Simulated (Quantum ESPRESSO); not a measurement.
# B K ELNES/XANES of BN (P6_3/mmc) from DFT, part 2 of 2

Aim: the near-edge shape at the B K edge of BN (P6_3/mmc), and what the core hole does to it.

Quantum ESPRESSO 7.5; X-ray absorption near-edge structure, plane-wave PAW LDA, one-electron final states by a Lanczos continued fraction.

So far. Step 8 (Spectrum with FCH, B atom 3): The hole costs E(hole) − E(ground) = 186.24 eV, and the lowest empty level of the hole cell lies at 5.96 eV, which puts the zero at 192.20 eV. One term is added: -5.56 eV, since the hole is spin-paired here and a spin-polarised one costs that much less in the free atom (computed apart). The photon energy is then 186.64 eV.

The database entry behind the starting cell differs from later determinations by our own check (about 0.3 % short, minor phase), so it need not match the best structure at ambient conditions.

### Step 14. Cell with FCH, B atom 3

A smaller cell brings the holes closer; here they are 2.5 Å apart.

Changed against the first core-hole run: supercell atoms from 16 to 4.

scf.in reads:

```
&control
   calculation='scf', prefix='x', pseudo_dir='../pp', outdir='tmp', tprnfor=.true.
/
&system
   ibrav=0, nat=4, ntyp=3, nbnd=12
   ecutwfc=57, ecutrho=370
   occupations='fixed'
   tot_charge=1
/
&electrons
   conv_thr=4.0e-08, electron_maxstep=120
   mixing_beta=0.5
/
ATOMIC_SPECIES
N 1.0 N.lda-n-kjpaw.UPF
B0 1.0 B.lda-n-kjpaw-1sch.UPF
B 1.0 B.lda-n-kjpaw.UPF
CELL_PARAMETERS angstrom
  2.49824000 0.00000000 0.00000000
  -1.24912000 2.16353930 0.00000000
  0.00000000 0.00000000 6.63570000
ATOMIC_POSITIONS crystal
N    0.66666667 0.33333333 0.25000000
N    0.33333333 0.66666667 0.75000000
B0   0.66666667 0.33333333 0.75000000
B    0.33333333 0.66666667 0.25000000
K_POINTS automatic
8 8 3 0 0 0
```

Run with:

```sh
> OMP_NUM_THREADS=1 mpirun --oversubscribe --bind-to none -np 8 pw.x -nk 8 -in scf.in > scf.out
```

Run time: 2.5 s. Hardware: 8 MPI ranks of Arm Neoverse V2, shared host; peak memory 0.06 GiB; 19 s of CPU time.

### Step 15. Spectrum with FCH, B atom 3

Changed against the first core-hole run: supercell atoms from 16 to 4.

xspectra.in reads:

```
&input_xspectra
   calculation='xanes_dipole', edge='K'
   prefix='x', outdir='tmp', xiabs=2, xe0=5.0256
   xonly_plot=.false., x_save_file='xanes.sav'
   xniter=3000, xcheck_conv=20, xerror=0.005
   xcoordcrys=.false., xepsilon(1)=1, xepsilon(2)=0, xepsilon(3)=0
/
&plot
   xnepoint=413, xemin=-10, xemax=45, terminator=.true., cut_occ_states=.true.
   xgamma=0.4
/
&pseudos
   filecore='../B.wfc'
/
&cut_occ
   cut_desmooth=0.1, cut_stepl=0.05, cut_stepu=0.05, cut_ierror=1e-5
/
10 10 4 0 0 0
```

Run with:

```sh
> OMP_NUM_THREADS=1 mpirun --oversubscribe --bind-to none -np 8 xspectra.x -nk 8 -in xspectra.in > xspectra.out
```

The job ended after 19 s (8 MPI ranks; peak memory 0.07 GiB).

These settings depart from the first run's and aren't meant as converged.

The scaled spectrum changes by 53 % r.m.s. Another feature, at 5.2 eV (2.11), becomes the highest below 16 eV; the one at 0.9 eV (2.52) is now at 0.3 eV (1.03).

```tsv
E (eV)	first run	this run
-2.0	0.09	0.07
-0.5	0.45	0.34
1.0	2.33	0.68
2.5	0.26	0.54
4.0	0.40	0.77
5.5	0.90	1.76
7.0	2.19	1.36
8.5	1.75	0.74
10.0	1.13	1.09
11.5	0.92	0.91
13.0	0.97	1.26
14.5	0.81	1.05
16.0	1.19	0.74
17.5	0.74	0.80
19.0	0.36	0.88
20.5	0.58	0.92
22.0	1.06	0.81
23.5	1.12	0.41
25.0	0.67	0.27
26.5	0.37	0.32
28.0	0.31	0.24
29.5	0.31	0.25
31.0	0.33	0.32
```

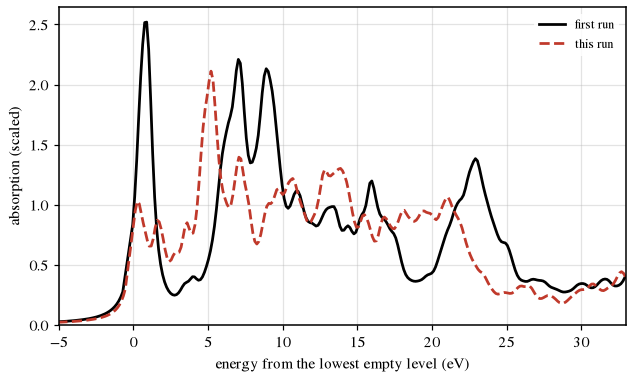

This run beside the first core-hole run.

### Step 16. What the core hole does

Both curves are counted from their own zero, so only the shift of weight within the empty states shows.

```tsv
E (eV)	no hole	FCH
-2.0	0.06	0.09
-1.0	0.11	0.20
0.0	0.47	0.92
1.0	1.09	2.33
2.0	0.76	0.40
3.0	0.61	0.26
4.0	0.37	0.40
5.0	0.48	0.53
6.0	0.62	1.46
7.0	1.30	2.19
8.0	1.62	1.37
9.0	1.14	2.11
10.0	0.92	1.13
11.0	1.48	1.11
12.0	1.11	0.84
13.0	1.12	0.97
14.0	1.18	0.79
15.0	1.00	0.81
16.0	1.39	1.19
17.0	1.40	0.84
18.0	0.80	0.51
19.0	0.65	0.36
20.0	0.58	0.43
21.0	0.88	0.77
22.0	1.41	1.06
23.0	2.32	1.37
24.0	1.69	0.90
25.0	1.57	0.67
26.0	1.08	0.37
27.0	0.62	0.38
28.0	0.52	0.31
29.0	0.63	0.28
30.0	0.50	0.34
31.0	0.72	0.33
32.0	0.69	0.35
```

With each curve scaled to its own mean, the area from −2 to 6 eV with the hole is 5.6 against 4.2, and the centre of weight from −1 to 20 eV moves by -1.5 eV: the hole pulls the absorber's empty states down.

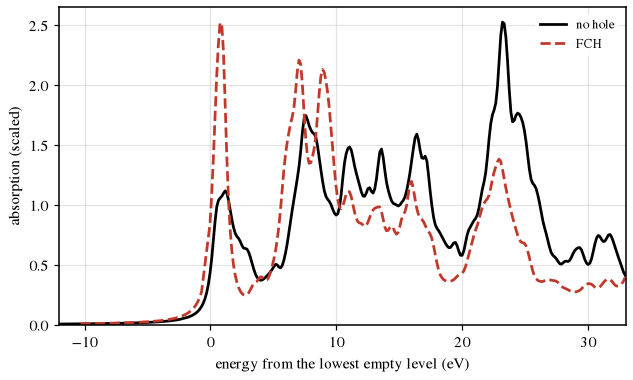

The B K edge with and without the core hole, each from its own zero; the highest intensity below 16 eV lies at 0.9 eV with the hole.

### Step 17. Against the measurement

Features are paired by their description (first, strongest, rising edge, steepest rise) or, failing that, by nearness after a common offset; their character isn't checked.

XSpectra LDA (Lorentzian half width 0.4 eV up to 4 eV, rising linearly to 1.75 eV at 25 eV (not a setting of the program: the run's 0.4 eV curve was folded afterwards with a further Lorentzian above 4 eV)):

| measured feature | measured (eV) | computed feature | computed (eV) | difference (eV) |
| --- | --- | --- | --- | --- |
| B K-edge, 1s to pi* resonance | 192 | first maximum | 187.5 | -4.5 |

### Step 18. Outcome

* absorber and edge: B K, atom 3 of the ground-state input (counted from 1)
* surroundings: 3 N at 1.44 Å (trigonal planar, site symmetry -6m2)
* highest intensity below 16 eV: 0.9 eV above the zero, height 2.52
* photon energy of the zero, with the added terms: 186.6 eV (raw 192.2 eV; LDA puts this hole about 2 eV below PBE, itself good to a few eV)

In words: XSpectra LDA lies 4.5 eV below the measured energy, of which about 2 eV is this functional's underpricing of the hole against PBE in the free atom. Energy scales of different experiments differ by up to about 1 eV. The B K edge of atom 3, with 3 N at 1.44 Å (trigonal planar, site symmetry -6m2), has its highest intensity of the first 16 eV at 0.9 eV above the zero, near 188 eV in photon energy (LDA puts this hole about 2 eV below PBE, itself good to a few eV), 2.5 times the mean level of the first 20 eV (Lorentzian half width 0.4 eV). With each curve scaled to its own mean, the area from −2 to 6 eV with the hole is 5.6 against 4.2, and the centre of weight from −1 to 20 eV moves by -1.5 eV: the hole pulls the absorber's empty states down. Changing the core hole to XCH alters the shape by 13 % r.m.s., a modest effect on the whole. A cell with holes 2.5 Å apart changes the curve by 53 % r.m.s. (48 % after the best shift). At the B K edge of atom 3 polarisation matters most near 0.9 eV, where the curves differ by 7.4 on this scale. The holes are only 5.0 Å apart, so the shape is probably not converged with cell size; no larger cell was run here. Lifetime broadening is put in by hand, and intensities beyond about 20 eV depend on it and on the partial waves. The structure is a published determination, not relaxed.

[Logs are printed without paths, hosts, clocks, repeated set-up lines and the standing remarks that a program may print on its own settings, such as how far it seeks lower states.]

[Hosts, paths, dates, database ids (printed as entryN), source tags and the programs' standing remarks are cut or masked in the printed files.]

[Lists of maxima count a maximum above −3 eV only where it reaches 4 % of the highest in the window and stands out from its surroundings by 2 % of it (1.5 % where it reaches 55 %); shoulders and weaker maxima are passed over, and of the rest the first, up to two pre-edge ones and the few strongest are named.]
